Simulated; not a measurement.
**Molecular dynamics of CH₆B₂Si (part 1 of 3)**

The run: molecular dynamics of CH₆B₂Si. Method and program: RKS PBE-d3bj/6-31G*.

The geometry comes from this level: PBE0-D4/def2-TZVP. Figures and captions count atoms from 1; the log counts them from 0 in places.

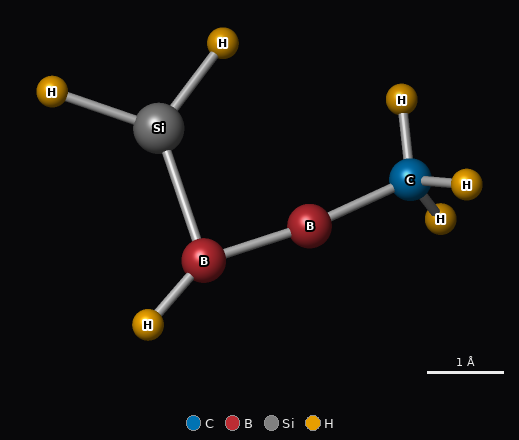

Fig. 1: The starting structure (ball-and-stick view, seen at a tilt).

## The input
```yaml
crystal:
  periodic: [false, false, false]
  atoms:
    - {symbol: C, position_ang: [-1.269885, 0.749670, -0.885936]}
    - {symbol: B, position_ang: [-0.430664, -0.449623, -0.447586]}
    - {symbol: B, position_ang: [0.495986, -1.531298, 0.083631]}
    - {symbol: Si, position_ang: [1.367471, -0.186576, 1.068495]}
    - {symbol: H, position_ang: [-0.907217, 1.675891, -0.431181]}
    - {symbol: H, position_ang: [-1.230792, 0.874550, -1.972448]}
    - {symbol: H, position_ang: [-2.316623, 0.621949, -0.593568]}
    - {symbol: H, position_ang: [0.829540, -2.667487, 0.130155]}
    - {symbol: H, position_ang: [1.018299, 1.258163, 1.072451]}
    - {symbol: H, position_ang: [2.526983, -0.396438, 1.978985]}
basis:
  gaussian: {orbitals: "6-31G*"}
hamiltonian: {xc: {name: PBE}, dispersion: d3bj}
md: {timestep: 0.5 fs, n_steps: 50, ensemble: nvt_nose_hoover, temperature: 700, initial_velocities: maxwell_boltzmann, seed: 177}
```

Command:
```bash
dft run in.yaml --threads 2 --pin off --events-out ev --progress --plain --max-ram 4352MiB
```

## What the program printed
```
Functional definition: PBE
  name "PBE"
  cite "Perdew, Burke & Ernzerhof, Phys. Rev. Lett. 77, 3865 (1996) doi:10.1103/PhysRevLett.77.3865"
  parent pbe
  parameter kappa = 0.804
  parameter beta = 0.06672455060314922
  exchange = pbe_x(kappa = kappa, mu = beta*pi^2/3)
  correlation = pbe_c(beta = beta)
919 factors; their error is unknown
mean field evaluation 1: about -10345.2048 eV, gradient 5.6e1 eV
mean field evaluation 2: about -10326.6248 eV, gradient 8.4e1 eV
mean field evaluation 4: about -10354.0262 eV, gradient 7.9e0 eV
mean field evaluation 8: about -10354.2588 eV, gradient 1.6e-1 eV
mean field evaluation 16: about -10354.1786 eV, gradient 1.1e-4 eV
mean field -10354.17855877 eV, -380.5090437204 hartree, gradient 6.0e-5 eV, S^2 0.000000; 0 other end points of the search recorded, 0 dependent functions left out
the calculation of the forces begins
reference -10354.17859149 eV, -380.5090449228 hartree; 18, 18 occupied and 58, 58 virtual orbitals, 919 factors
md step     0: t =     0.00 fs  T =   700.0 K  F+E_penalty+E_count = -10354.37111743 eV  E_kin = 0.723856 eV  conserved = -10353.64726144 eV  (28 SCF iters)
these checks for a lower state are left out or cut short: starts, cluster_reference, orbital_swaps, neighbouring_geometries, increment
919 factors; their error is unknown
mean field -10354.17607112 eV, -380.5089523010 hartree, gradient 1.9e-5 eV, S^2 0.000000; 0 other end points of the search recorded, 0 dependent functions left out
the calculation of the forces begins
reference -10354.17610382 eV, -380.5089535026 hartree; 18, 18 occupied and 58, 58 virtual orbitals, 919 factors
md step     1: t =     0.50 fs  T =   697.8 K  F+E_penalty+E_count = -10354.36874041 eV  E_kin = 0.721550 eV  conserved = -10353.64719002 eV  (32 SCF iters, 3 dispersion substeps)
[... from here on the SCF iterations and repeated set-up lines of each step are left out, up to the last step ...]
md step     2: t =     1.00 fs  T =   670.2 K  F+E_penalty+E_count = -10354.33981228 eV  E_kin = 0.693037 eV  conserved = -10353.64677591 eV  (32 SCF iters, 3 dispersion substeps)
md step     3: t =     1.50 fs  T =   623.0 K  F+E_penalty+E_count = -10354.29044084 eV  E_kin = 0.644266 eV  conserved = -10353.64617712 eV  (31 SCF iters, 3 dispersion substeps)
md step     4: t =     2.00 fs  T =   565.0 K  F+E_penalty+E_count = -10354.22980511 eV  E_kin = 0.584264 eV  conserved = -10353.64554801 eV  (31 SCF iters, 3 dispersion substeps)
md step     5: t =     2.50 fs  T =   505.5 K  F+E_penalty+E_count = -10354.16774015 eV  E_kin = 0.522753 eV  conserved = -10353.64500376 eV  (32 SCF iters, 3 dispersion substeps)
md step     6: t =     3.00 fs  T =   452.8 K  F+E_penalty+E_count = -10354.11286081 eV  E_kin = 0.468276 eV  conserved = -10353.64461704 eV  (32 SCF iters, 3 dispersion substeps)
md step     7: t =     3.50 fs  T =   412.9 K  F+E_penalty+E_count = -10354.07133914 eV  E_kin = 0.426967 eV  conserved = -10353.64442633 eV  (33 SCF iters, 3 dispersion substeps)
md step     8: t =     4.00 fs  T =   388.6 K  F+E_penalty+E_count = -10354.04623537 eV  E_kin = 0.401873 eV  conserved = -10353.64444617 eV  (33 SCF iters, 3 dispersion substeps)
md step     9: t =     4.50 fs  T =   379.8 K  F+E_penalty+E_count = -10354.03725080 eV  E_kin = 0.392701 eV  conserved = -10353.64466967 eV  (33 SCF iters, 3 dispersion substeps)
md step    10: t =     5.00 fs  T =   382.9 K  F+E_penalty+E_count = -10354.04086013 eV  E_kin = 0.395961 eV  conserved = -10353.64506403 eV  (33 SCF iters, 3 dispersion substeps)
md step    11: t =     5.50 fs  T =   392.2 K  F+E_penalty+E_count = -10354.05089320 eV  E_kin = 0.405554 eV  conserved = -10353.64555922 eV  (33 SCF iters, 3 dispersion substeps)
md step    12: t =     6.00 fs  T =   400.3 K  F+E_penalty+E_count = -10354.05972193 eV  E_kin = 0.413969 eV  conserved = -10353.64603811 eV  (33 SCF iters, 3 dispersion substeps)
md step    13: t =     6.50 fs  T =   400.5 K  F+E_penalty+E_count = -10354.06016270 eV  E_kin = 0.414180 eV  conserved = -10353.64634282 eV  (33 SCF iters, 3 dispersion substeps)
md step    14: t =     7.00 fs  T =   388.8 K  F+E_penalty+E_count = -10354.04792622 eV  E_kin = 0.402049 eV  conserved = -10353.64631990 eV  (33 SCF iters, 3 dispersion substeps)
md step    15: t =     7.50 fs  T =   366.0 K  F+E_penalty+E_count = -10354.02388527 eV  E_kin = 0.378510 eV  conserved = -10353.64590589 eV  (33 SCF iters, 3 dispersion substeps)
md step    16: t =     8.00 fs  T =   338.7 K  F+E_penalty+E_count = -10353.99485559 eV  E_kin = 0.350258 eV  conserved = -10353.64521870 eV  (33 SCF iters, 3 dispersion substeps)
md step    17: t =     8.50 fs  T =   317.0 K  F+E_penalty+E_count = -10353.97162259 eV  E_kin = 0.327774 eV  conserved = -10353.64456313 eV  (30 SCF iters, 3 dispersion substeps)
md step    18: t =     9.00 fs  T =   310.2 K  F+E_penalty+E_count = -10353.96426468 eV  E_kin = 0.320791 eV  conserved = -10353.64428617 eV  (33 SCF iters, 3 dispersion substeps)
md step    19: t =     9.50 fs  T =   322.4 K  F+E_penalty+E_count = -10353.97697004 eV  E_kin = 0.333338 eV  conserved = -10353.64455243 eV  (33 SCF iters, 3 dispersion substeps)
md step    20: t =    10.00 fs  T =   349.5 K  F+E_penalty+E_count = -10354.00560150 eV  E_kin = 0.361418 eV  conserved = -10353.64522753 eV  (33 SCF iters, 3 dispersion substeps)
md step    21: t =    10.50 fs  T =   381.9 K  F+E_penalty+E_count = -10354.03966927 eV  E_kin = 0.394877 eV  conserved = -10353.64598040 eV  (33 SCF iters, 3 dispersion substeps)
md step    22: t =    11.00 fs  T =   408.2 K  F+E_penalty+E_count = -10354.06726638 eV  E_kin = 0.422119 eV  conserved = -10353.64650141 eV  (33 SCF iters, 3 dispersion substeps)
md step    23: t =    11.50 fs  T =   420.4 K  F+E_penalty+E_count = -10354.07981796 eV  E_kin = 0.434704 eV  conserved = -10353.64665007 eV  (33 SCF iters, 3 dispersion substeps)
md step    24: t =    12.00 fs  T =   415.5 K  F+E_penalty+E_count = -10354.07439735 eV  E_kin = 0.429666 eV  conserved = -10353.64646116 eV  (33 SCF iters, 3 dispersion substeps)
md step    25: t =    12.50 fs  T =   395.8 K  F+E_penalty+E_count = -10354.05339456 eV  E_kin = 0.409256 eV  conserved = -10353.64606373 eV  (33 SCF iters, 3 dispersion substeps)
md step    26: t =    13.00 fs  T =   366.7 K  F+E_penalty+E_count = -10354.02264802 eV  E_kin = 0.379167 eV  conserved = -10353.64559892 eV  (33 SCF iters, 3 dispersion substeps)
md step    27: t =    13.50 fs  T =   335.0 K  F+E_penalty+E_count = -10353.98927048 eV  E_kin = 0.346400 eV  conserved = -10353.64517544 eV  (32 SCF iters, 3 dispersion substeps)
md step    28: t =    14.00 fs  T =   307.0 K  F+E_penalty+E_count = -10353.95989157 eV  E_kin = 0.317514 eV  conserved = -10353.64486095 eV  (32 SCF iters, 3 dispersion substeps)
md step    29: t =    14.50 fs  T =   287.7 K  F+E_penalty+E_count = -10353.93951247 eV  E_kin = 0.297481 eV  conserved = -10353.64468976 eV  (32 SCF iters, 3 dispersion substeps)
md step    30: t =    15.00 fs  T =   279.5 K  F+E_penalty+E_count = -10353.93088440 eV  E_kin = 0.289042 eV  conserved = -10353.64467581 eV  (32 SCF iters, 3 dispersion substeps)
md step    31: t =    15.50 fs  T =   282.8 K  F+E_penalty+E_count = -10353.93424434 eV  E_kin = 0.292441 eV  conserved = -10353.64481983 eV  (32 SCF iters, 3 dispersion substeps)
md step    32: t =    16.00 fs  T =   295.3 K  F+E_penalty+E_count = -10353.94730613 eV  E_kin = 0.305411 eV  conserved = -10353.64510837 eV  (31 SCF iters, 3 dispersion substeps)
md step    33: t =    16.50 fs  T =   312.8 K  F+E_penalty+E_count = -10353.96552297 eV  E_kin = 0.323449 eV  conserved = -10353.64550392 eV  (32 SCF iters, 3 dispersion substeps)
md step    34: t =    17.00 fs  T =   329.3 K  F+E_penalty+E_count = -10353.98276362 eV  E_kin = 0.340501 eV  conserved = -10353.64593040 eV  (32 SCF iters, 3 dispersion substeps)
md step    35: t =    17.50 fs  T =   338.7 K  F+E_penalty+E_count = -10353.99259920 eV  E_kin = 0.350259 eV  conserved = -10353.64626453 eV  (31 SCF iters, 3 dispersion substeps)
md step    36: t =    18.00 fs  T =   336.6 K  F+E_penalty+E_count = -10353.99027606 eV  E_kin = 0.348116 eV  conserved = -10353.64635337 eV  (30 SCF iters, 3 dispersion substeps)
md step    37: t =    18.50 fs  T =   322.4 K  F+E_penalty+E_count = -10353.97503760 eV  E_kin = 0.333425 eV  conserved = -10353.64607717 eV  (32 SCF iters, 3 dispersion substeps)
md step    38: t =    19.00 fs  T =   300.8 K  F+E_penalty+E_count = -10353.95180530 eV  E_kin = 0.311088 eV  conserved = -10353.64544794 eV  (32 SCF iters, 3 dispersion substeps)
md step    39: t =    19.50 fs  T =   281.5 K  F+E_penalty+E_count = -10353.93077647 eV  E_kin = 0.291085 eV  conserved = -10353.64467848 eV  (32 SCF iters, 3 dispersion substeps)
md step    40: t =    20.00 fs  T =   275.7 K  F+E_penalty+E_count = -10353.92402548 eV  E_kin = 0.285139 eV  conserved = -10353.64412831 eV  (32 SCF iters, 3 dispersion substeps)
md step    41: t =    20.50 fs  T =   291.5 K  F+E_penalty+E_count = -10353.94004113 eV  E_kin = 0.301448 eV  conserved = -10353.64410406 eV  (32 SCF iters, 3 dispersion substeps)
md step    42: t =    21.00 fs  T =   329.1 K  F+E_penalty+E_count = -10353.97916191 eV  E_kin = 0.340326 eV  conserved = -10353.64465025 eV  (32 SCF iters, 3 dispersion substeps)
md step    43: t =    21.50 fs  T =   380.6 K  F+E_penalty+E_count = -10354.03291264 eV  E_kin = 0.393565 eV  conserved = -10353.64551901 eV  (32 SCF iters, 3 dispersion substeps)
md step    44: t =    22.00 fs  T =   433.2 K  F+E_penalty+E_count = -10354.08768244 eV  E_kin = 0.447929 eV  conserved = -10353.64634387 eV  (32 SCF iters, 3 dispersion substeps)
md step    45: t =    22.50 fs  T =   474.3 K  F+E_penalty+E_count = -10354.13027254 eV  E_kin = 0.490490 eV  conserved = -10353.64685018 eV  (32 SCF iters, 3 dispersion substeps)
md step    46: t =    23.00 fs  T =   495.9 K  F+E_penalty+E_count = -10354.15220203 eV  E_kin = 0.512837 eV  conserved = -10353.64695140 eV  (32 SCF iters, 3 dispersion substeps)
md step    47: t =    23.50 fs  T =   495.8 K  F+E_penalty+E_count = -10354.15124760 eV  E_kin = 0.512658 eV  conserved = -10353.64671398 eV  (32 SCF iters, 3 dispersion substeps)
md step    48: t =    24.00 fs  T =   476.7 K  F+E_penalty+E_count = -10354.13060517 eV  E_kin = 0.492993 eV  conserved = -10353.64627225 eV  (31 SCF iters, 3 dispersion substeps)
md step    49: t =    24.50 fs  T =   445.1 K  F+E_penalty+E_count = -10354.09689322 eV  E_kin = 0.460309 eV  conserved = -10353.64576091 eV  (31 SCF iters, 3 dispersion substeps)
these checks for a lower state are left out or cut short: starts, cluster_reference, orbital_swaps, neighbouring_geometries, increment
919 factors; their error is unknown
mean field -10353.85147196 eV, -380.4970235018 hartree, gradient 2.5e-5 eV, S^2 0.000000; 0 other end points of the search recorded, 0 dependent functions left out
the calculation of the forces begins
reference -10353.85150402 eV, -380.4970246801 hartree; 18, 18 occupied and 58, 58 virtual orbitals, 919 factors
919 factors; their error is unknown
mean field evaluation 416: about -10353.7175 eV, gradient 7.5e0 eV
mean field -10353.85147196 eV, -380.4970235018 hartree, gradient 2.5e-5 eV, S^2 0.000000; 1 other end points of the search recorded, 0 dependent functions left out
the calculation of the forces begins
reference -10353.85150402 eV, -380.4970246801 hartree; 18, 18 occupied and 58, 58 virtual orbitals, 919 factors
md step    50: t =    25.00 fs  T =   408.5 K  F+E_penalty+E_count = -10354.05803481 eV  E_kin = 0.422411 eV  conserved = -10353.64528633 eV  (29 SCF iters, 3 dispersion substeps)
```

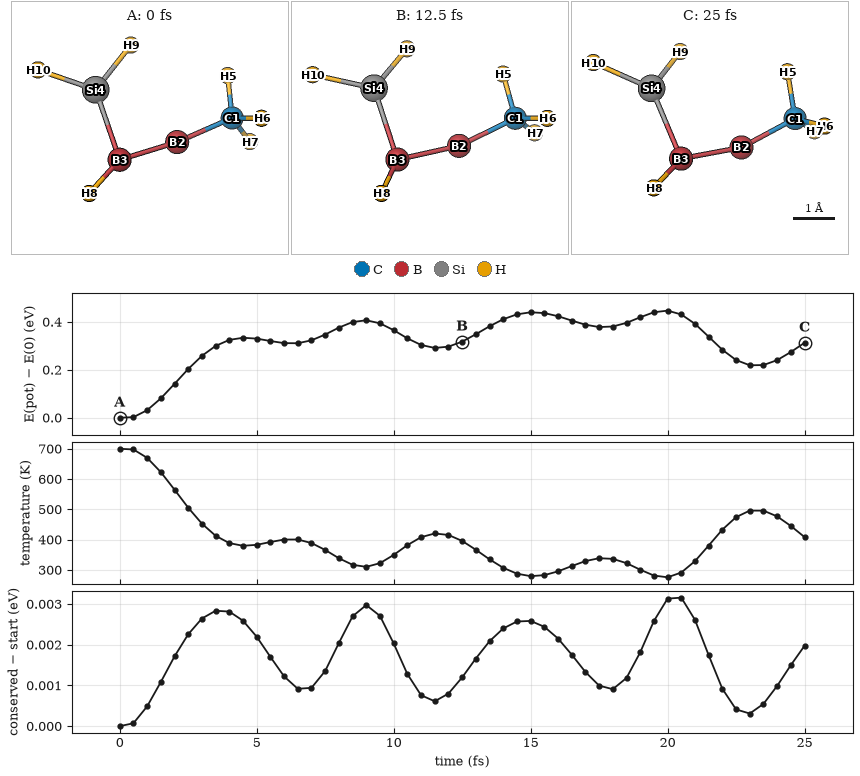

Fig. 2: Frames of the molecular dynamics (ball-and-stick, seen at a tilt) above the curves, on which the letters mark them. The trajectory kept here has 51 frames over 25 fs. The temperature starts at 700 K, ranges from 276 to 700 K and averages 357 K over the second half. The potential energy ends 0.313 eV above its first value. The conserved quantity stays within 0.0032 eV. After an unweighted best fit of the last frame on the first, the root-mean-square displacement is 0.27 Å, and H9 has moved furthest (0.47 Å).

```
Total energy: -10354.05806687 eV, -380.5046157248 hartree
Atom 0 at    -1.319080     0.761224    -0.954863 Å, force    -0.583724     0.962851     0.378767 eV/Å
Atom 1 at    -0.588152    -0.512767    -0.500732 Å, force     0.768086     0.485098     0.572605 eV/Å
Atom 2 at     0.478834    -1.492685     0.071988 Å, force     0.356006     0.280966     0.167351 eV/Å
Atom 3 at     1.447671    -0.191005     1.123661 Å, force    -0.198891    -0.303547     0.274348 eV/Å
Atom 4 at    -0.636613     1.667528    -0.724431 Å, force    -0.921167    -1.101316    -0.142811 eV/Å
Atom 5 at    -1.367497     0.717237    -2.070725 Å, force    -0.262070     0.144548     0.314442 eV/Å
Atom 6 at    -2.377105     0.949708    -0.503184 Å, force     1.524819    -0.271690    -0.743363 eV/Å
Atom 7 at     0.971734    -2.564072    -0.109520 Å, force    -0.072862    -0.179995    -0.025148 eV/Å
Atom 8 at     0.856862     1.121306     1.524142 Å, force    -0.116332     0.262516    -0.184980 eV/Å
Atom 9 at     2.697333    -0.276276     2.047192 Å, force    -0.493864    -0.279429    -0.611211 eV/Å
Dipole moment:    -0.288290     0.362311    -0.217985 e Å
```

## Trajectory as extended XYZ (Å, eV, eV/Å), 45 of the 51 frames kept, from step=0 to step=50
```
10
Properties=species:S:1:pos:R:3:forces:R:3 step=0 time_fs=0.0 energy=-10354.37112 temperature=700.0
C    -1.2699    0.7497   -0.8859    0.0497  -0.0389   0.0292
B    -0.4307   -0.4496   -0.4476   -0.0801  -0.0501  -0.0735
B     0.4960   -1.5313    0.0836    0.0015  -0.2615  -0.0521
Si    1.3675   -0.1866    1.0685    0.0266   0.0071   0.0237
H    -0.9072    1.6759   -0.4312    0.0930   0.3227   0.1331
H    -1.2308    0.8746   -1.9724   -0.0007   0.0521  -0.3539
H    -2.3166    0.6219   -0.5936   -0.3464  -0.0295   0.0856
H     0.8295   -2.6675    0.1302    0.0748  -0.2469   0.0107
H     1.0183    1.2582    1.0725   -0.0406   0.2719   0.0208
H     2.5270   -0.3964    1.9790    0.2223  -0.0268   0.1763
10
Properties=species:S:1:pos:R:3:forces:R:3 step=1 time_fs=0.5 energy=-10354.36874 temperature=697.8
C    -1.2735    0.7522   -0.8911   -0.0309   0.0438   0.4647
B    -0.4307   -0.4571   -0.4455   -0.3789   0.3801  -0.2649
B     0.4959   -1.5296    0.0854    0.0989  -0.3471  -0.0097
Si    1.3695   -0.1860    1.0696   -0.1365   0.1256  -0.0692
H    -0.8876    1.6831   -0.4272   -0.1177  -0.0849  -0.0729
H    -1.2276    0.8798   -1.9787   -0.0656   0.0352  -0.2741
H    -2.3324    0.6266   -0.5790    0.1677   0.0736  -0.1176
H     0.8261   -2.6642    0.1042    0.1148  -0.3242   0.0463
H     1.0084    1.2648    1.0775    0.0122   0.1152   0.0361
H     2.5198   -0.4083    1.9761    0.3360  -0.0173   0.2611
10
Properties=species:S:1:pos:R:3:forces:R:3 step=2 time_fs=1.0 energy=-10354.33981 temperature=670.2
C    -1.2771    0.7547   -0.8962   -0.0719   0.1122   0.8469
B    -0.4307   -0.4644   -0.4435   -0.6675   0.7950  -0.4513
B     0.4959   -1.5279    0.0871    0.2075  -0.4622   0.0368
Si    1.3716   -0.1854    1.0708   -0.2878   0.2412  -0.1520
H    -0.8682    1.6901   -0.4233   -0.3235  -0.4477  -0.2612
H    -1.2246    0.8852   -1.9856   -0.1287   0.0161  -0.1709
H    -2.3477    0.6315   -0.5647    0.6236   0.1629  -0.3137
H     0.8229   -2.6617    0.0784    0.1452  -0.3699   0.0785
H     0.9985    1.2717    1.0826    0.0664  -0.0402   0.0503
H     2.5134   -0.4202    1.9739    0.4366  -0.0074   0.3366
10
Properties=species:S:1:pos:R:3:forces:R:3 step=3 time_fs=1.5 energy=-10354.29044 temperature=623.0
C    -1.2807    0.7572   -0.9011   -0.0658   0.1508   1.1604
B    -0.4309   -0.4716   -0.4415   -0.9410   1.1879  -0.6300
B     0.4959   -1.5264    0.0889    0.3248  -0.6056   0.0835
Si    1.3736   -0.1848    1.0719   -0.4194   0.3459  -0.2199
H    -0.8496    1.6961   -0.4201   -0.5111  -0.7456  -0.4208
H    -1.2219    0.8906   -1.9930   -0.1883  -0.0052  -0.0520
H    -2.3616    0.6368   -0.5511    0.9979   0.2356  -0.4913
H     0.8200   -2.6600    0.0528    0.1650  -0.3808   0.1091
H     0.9887    1.2785    1.0878    0.1197  -0.1873   0.0634
H     2.5081   -0.4322    1.9725    0.5183   0.0043   0.3977
```

Timing: the run behind this (10 atoms in its input) took 54 s of wall time on 2 threads of Arm Neoverse V2. The host was shared, and the program was a development build.
